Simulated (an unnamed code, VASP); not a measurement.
**Cross-check of GaN between VASP and the unnamed code**

Aim: how closely do two programs agree when they are given the same cell, functional and k mesh? The cell comes out of the VASP series on this material, whose earlier steps may have relaxed, scaled or displaced it; both programs get it as it stands.

Main program and level: unnamed code; plane waves, with VASP 6.6.1 beside it; zone-centre phonons at PBEsol and band structure at HSE06.

## (1) The starting structure

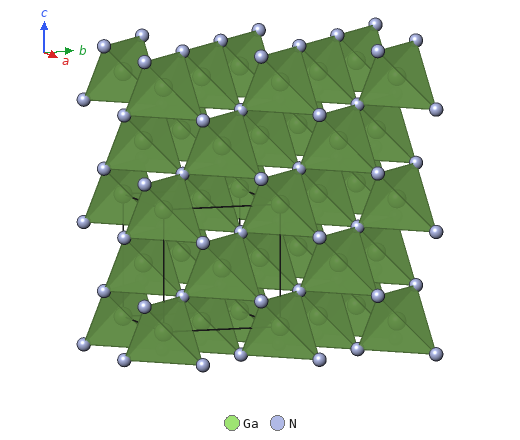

The starting structure, seen slightly off an axis (gallium green, nitrogen light blue). 1×2×2 cells are drawn. This picture shows the conventional cell, with its axes. Some periodic images of atoms are drawn too.

## (2) the unnamed code: zone-centre phonons, PBEsol

The unnamed code runs on its default PAW (the set named soft_2) files.

Second derivatives magnify differences that forces hide, and they need a tight electronic threshold.

File input.yaml:

```yaml
crystal:
  lattice:
    - [0.0, 2.253501, 2.253501]
    - [2.253501, 0.0, 2.253501]
    - [2.253501, 2.253501, 0.0]
  atoms:
    - { symbol: Ga, position: [0.0, 0.0, 0.0] }
    - { symbol: "N", position: [0.25, 0.25, 0.25] }
hamiltonian:
  xc: pbesol
  pseudopotentials: { kind: paw }
kpoints:
  mp_grid: { grid: [16, 16, 16] }
scf:
  occupations: { method: fixed }
phonons:
  method: dfpt
  qpoints: [[0, 0, 0]]
  dielectric: true
  rigid_motions: translations
```

Started as:

```sh
$ dft run input.yaml --threads 4 --pin off --max-ram 9216MiB --backend cpu --events-out ev --progress --plain --runs-dir out
```

Numbers of over 12 decimals in the logs are rounded to 6 here.

Output:

```text
Engine: dft, x86_64-unknown-linux-gnu
Pseudopotentials: kind: paw
Pseudopotential: Ga, paw, valence charge 13, recommended cutoff 420 eV (normal), Ga.paw
Pseudopotential: N, paw, valence charge 5, recommended cutoff 420 eV (normal), N.paw
Functional definition: PBEsol
  exchange = pbesol_x
  correlation = pbesol_c
Crystal: 2 atoms, lattice volume = 22.888 Å³
Basis set: ecut = 420 eV, 459 PW (Γ), exchange–correlation on 48×48×48 points (8 copies of the dense FFT grid, shifted against one another)
Bands: 13, of which v1, the nominal top of the filled ones, is band 9 counted from 1 (8 counted from 0)
Symmetry: 24 space group operations
k-points: 621 of 4096 (irreducible under 4 space group operations, time reversal used)
Non-local potential: Ga, projectors of the file, l = 0: 2, l = 1: 2, l = 2: 3, l = 3: 1
Non-local potential: N, projectors of the file, l = 0: 2, l = 1: 2, l = 2: 1
PAW form: soft (Blöchl's): semilocal exchange-correlation on the pseudo side does not see the compensation charge
PAW frozen core: Ga, regenerated for the run's functional, and the local potential with it (the file was generated under x = pbe(κ = 0.804, μ = 0.219515), c = pbe(β = 0.066725))
PAW frozen core: N, regenerated for the run's functional, and the local potential with it (the file was generated under x = pbe(κ = 0.804, μ = 0.219515), c = pbe(β = 0.066725))
PAW one-centre angular grid: Ga, 590 points (default); XC on 64 Gauss nodes
PAW one-centre angular grid: N, 110 points (default); XC on 64 Gauss nodes
Initial density: superposition of atomic densities (neutral atoms: chi_scale 0, normalization atom), corrected by the library's trained network
Initial wavefunctions: pseudopotential atomic-orbital guess
Functional: x = pbesol(κ = 0.804, μ = 0.123457), c = pbesol(β = 0.046)
SCF iter   1: F=—  HF=-4122.844368 eV  |F-HF|=—  |Δ(HF+E_count)|=         —  Δρ=1.23e-2  dr2=3.38e-2  ethr=1.77e-3  ⟨swp⟩=4.3  Hψ=36979  notcnv=0  defer=981
preconditioner: auto → none  [insulator: Δε(μ)=1.570 eV  Ē_g=18.624 eV  n_scr=8 (ndim 8)  ℏωp=32.9 eV  f_vac=0.001  ε∞_Penn≈4.1]
SCF iter   2: F=—  HF=-4122.836539 eV  |F-HF|=—  |Δ(HF+E_count)|=   7.83e-3  Δρ=5.46e-3  dr2=6.15e-3  ethr=1.88e-4  ⟨swp⟩=2.3  Hψ=16520  notcnv=0  defer=1240
SCF iter   3: F=—  HF=-4122.834753 eV  |F-HF|=—  |Δ(HF+E_count)|=   1.79e-3  Δρ=5.84e-4  dr2=4.70e-5  ethr=3.42e-5  ⟨swp⟩=2.0  Hψ=11034  notcnv=0  defer=1240
SCF iter   4: F=—  HF=-4122.834753 eV  |F-HF|=—  |Δ(HF+E_count)|=   2.06e-7  Δρ=3.08e-4  dr2=9.33e-6  ethr=2.61e-7  ⟨swp⟩=2.4  Hψ=14050  notcnv=0  defer=34
SCF iter   5: F=—  HF=-4122.834756 eV  |F-HF|=—  |Δ(HF+E_count)|=   3.25e-6  Δρ=3.45e-5  dr2=8.86e-8  ethr=5.18e-8  ⟨swp⟩=2.2  Hψ=13659  notcnv=0
SCF iter   6: F=—  HF=-4122.834755 eV  |F-HF|=—  |Δ(HF+E_count)|=   7.10e-7  Δρ=3.36e-6  dr2=9.93e-10  ethr=4.92e-10  ⟨swp⟩=2.5  Hψ=13229  notcnv=0
SCF iter   7: F=-4122.834755 eV  HF=-4122.834755 eV  |F-HF|=2.73e-12  |Δ(HF+E_count)|=  1.66e-10  Δρ=6.56e-7  dr2=3.61e-11  ethr=1.00e-12  ⟨swp⟩=6.7  Hψ=42998  notcnv=0
SCF 1 converged in 7 iterations: F = -4122.834755 eV  dr2 = 3.61e-11
  greatest PAW one-centre occupation: 0.995 electrons in one spin orbital (limit 2), on the Ga atom at site 0 (counted from 0), in its partial waves of l = 2
DFPT response loops at Γ: preconditioner auto → none (the input reference at scf.mixing.eps_inf says where Resta's filter doesn't serve); β = 0.50; Broyden in place of MSR1
── the response to a field inside a basis, on 16×16×16 k-points: an SCF that follows is theirs, and a resumed run solves both again ──
Bands: 10, of which v1, the nominal top of the filled ones, is band 9 counted from 1 (8 counted from 0)
k-points: 408 of 4096 (irreducible under 6 space group operations, time reversal used)
Initial density: handed on by an earlier stage of this run
Initial wavefunctions: pseudopotential atomic-orbital guess (no wavefunctions were taken with the density)
Eigensolver: Dense (408 Hₖ)
SCF iter   1: F=—  HF=-4122.837554 eV  |F-HF|=—  |Δ(HF+E_count)|=         —  Δρ=5.84e-4  dr2=1.50e-5  ethr=1.00e-1
preconditioner: auto → none  [insulator: Δε(μ)=1.808 eV  Ē_g=15.155 eV  n_scr=8 (ndim 8)  ℏωp=32.9 eV  f_vac=0.000  ε∞_Penn≈5.7]
SCF iter   2: F=—  HF=-4122.837559 eV  |F-HF|=—  |Δ(HF+E_count)|=   5.59e-6  Δρ=3.26e-4  dr2=7.18e-6  ethr=8.33e-8
SCF iter   3: F=—  HF=-4122.837563 eV  |F-HF|=—  |Δ(HF+E_count)|=   4.29e-6  Δρ=1.36e-4  dr2=3.73e-6  ethr=3.99e-8
SCF iter   4: F=-4122.837562 eV  HF=-4122.837562 eV  |F-HF|=6.09e-9  |Δ(HF+E_count)|=   1.54e-6  Δρ=1.71e-5  dr2=2.97e-8  ethr=2.07e-8
SCF 1 converged in 4 iterations: F = -4122.837562 eV  dr2 = 2.97e-8
DFPT response loops at Γ: mixed as the last ones told, above
SCF converged after 7 iterations
Free energy (F): -4122.834755 eV
Harris-Foulkes:  -4122.834755 eV  (|F-HF|=2.73e-12)
Internal energy: -4122.834755 eV  (E = F + TS)
E sigma→0 (E₀):  -4122.834755 eV
Fermi energy:    9.509321 eV
--- Per-component energies (eV) ---
  E_band       = -8.217392
  E_kinetic    = 246.424189
  E_local      = -1949.943232  (includes V_loc(G=0)·N_el)
  E_nonlocal   = 475.412360
  E_hartree    = 895.319919
  E_xc         = -127.612477
  E_vxc        = -133.757804  (∫ρ·V_xc dr)
  E_paw        = -2075.892043  (= ΣΔE_a)
  E_vpaw       = -436.992859  (= ΣTr[D̂ρ^β])
  E_aug_tail   = 0.000130  (compensation charges beyond the density's cutoff)
  E_ewald      = -1587.434678
  E_core_change = 0.891077  (= ΣΔE_core)
  E_smearing   = -0.000000  (= −TS)
  E_closure    = 0.000000  (closes the sum)
  Σ components = -4122.834755   (vs F -4122.834755, Δ=0.00e0)
--- Band table (eV; the first three rows and the last of 621) ---
  k-point 0: bands = [... 5 lower, -3.6507, 9.5093, 9.5093, 9.5093, 11.1740, 19.7113, 19.7113, 19.7113]
  k-point 1: bands = [... 5 lower, -3.6514, 8.9802, 9.4662, 9.4662, 11.6074, 19.4906, 19.7806, 19.7806]
  k-point 2: bands = [... 5 lower, -3.6524, 7.9650, 9.3459, 9.3459, 12.3306, 18.9989, 19.9502, 19.9502]
  k-point 620: bands = [... 5 lower, -1.6405, 3.7662, 5.7646, 5.8153, 15.6224, 17.8583, 19.6749, 20.4405]
--- Phonons (Γ-DFPT): 2 representative perturbations + reference, on 621 of 4096 k-points (Σ response iterations 6) ---
  k mesh reduced under 4 symmetry operations, with k and −k counted as one. Each operation leaves every solved perturbation unchanged. A smaller set is not considered because the run solves the response to a homogeneous field
  ASR residual: 1.828e-4 → 0.000e0 eV/Å²; symmetrization residual: 5.972e-8 eV/Å²
  ASR residual per site (eV/Å²): 4.01e-5 1.83e-4
  Γ frequencies (cm⁻¹): 0.00 0.00 0.00 532.00 532.00 532.00
  ε∞ (high-frequency dielectric tensor):
        6.047547     0.000000    -0.000000
        0.000000     6.047547     0.000000
       -0.000000     0.000000     6.047547
  ε⁰ (static dielectric tensor: ions relaxed, cell fixed):
       10.660861     0.000000    -0.000000
        0.000000    10.660861     0.000000
       -0.000000     0.000000    10.660861
  ε⁰ − ε∞ (ionic part):
        4.613314     0.000000    -0.000000
        0.000000     4.613314     0.000000
       -0.000000     0.000000     4.613314
  softest optical mode at Γ: 532.00 cm⁻¹; the repairs (sum rule, projections) moved no ω² at Γ by more than (1.89 cm⁻¹)²
  Born effective charges Z* (e; rows j = field, columns β = displacement):
    site 0:
         2.66150    0.00000   -0.00000
         0.00000    2.66150    0.00000
        -0.00000    0.00000    2.66150
    site 1:
        -2.66150   -0.00000    0.00000
        -0.00000   -2.66150   -0.00000
         0.00000   -0.00000   -2.66150
  Z* charge neutrality: 4.933e-4 e pre-enforcement
  solved inside a basis spanned on kpoints, on 16×16×16 k-points, its susceptibility summed on 20×20×20: ε∞ is read to err by 1.6e-2, Z* by 1.4e-2 e (field_mesh: kpoints solves on kpoints); Z* is corrected for what the basis lacks
  optical modes at Γ without the LO–TO term, one row a degenerate level:
      ω (cm⁻¹)  modes    IR ((D/Å)²/amu)
        532.00      3            42.0337
  optical modes at Γ + LO–TO along q̂ = [1.0000, 0.0000, 0.0000]:
      ω (cm⁻¹)  modes    IR ((D/Å)²/amu)
        532.00      2            28.0225
        706.34      1            14.0112
  optical modes at Γ + LO–TO along q̂ = [0.0000, 1.0000, 0.0000]:
      ω (cm⁻¹)  modes    IR ((D/Å)²/amu)
        532.00      2            28.0225
        706.34      1            14.0112
  optical modes at Γ + LO–TO along q̂ = [0.0000, 0.0000, 1.0000]:
      ω (cm⁻¹)  modes    IR ((D/Å)²/amu)
        532.00      2            28.0225
        706.34      1            14.0112
--- Phonons (arbitrary-q DFPT): 1 explicit q-point ---
  q = [0, 0, 0] (of the zone-centre solve; hermiticity 9.84e-9, symmetrization 1.02e-13): -0.00 -0.00 0.00 532.00 532.00 532.00
  sum rule: each row above includes the acoustic sum rule's correction from the zone centre's row sums; it moved no ω² by more than (1.88 cm⁻¹)²
```

The job ended after 36 s (4 threads of AMD EPYC 7R43, shared host; peak memory 1.2 GiB).

(Part 1 of 3 ends here.)

[Lines on the potential files, build, host, timing and source positions are cut from VASP's logs without a mark.]

[Logs are printed without paths, hosts, clocks, repeated set-up lines and the standing remarks that a program may print on its own settings, such as how far it seeks lower states.]

[Hosts, paths, dates, database ids (printed as entryN), source tags and the programs' standing remarks are cut or masked in the printed files.]
